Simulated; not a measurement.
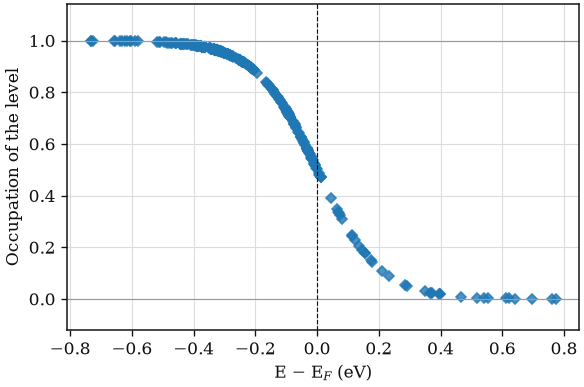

Occupations of the one-electron levels of the k mesh against their energy, from a run on TmCu, space group Pm-3m (No. 221), 2 atoms in the cell, with the program.

### Name the smearing function and its width.

Fermi-Dirac smearing with a width of 0.1 eV. The occupations stay between 0 and 1 and have long exponential tails; the slope at the Fermi level is 1/(4 × width).

Timing: the run behind this (2 atoms in its input) took 24 s (wall time) on one thread of Arm Neoverse V1. The host was shared, and the program was a development build.
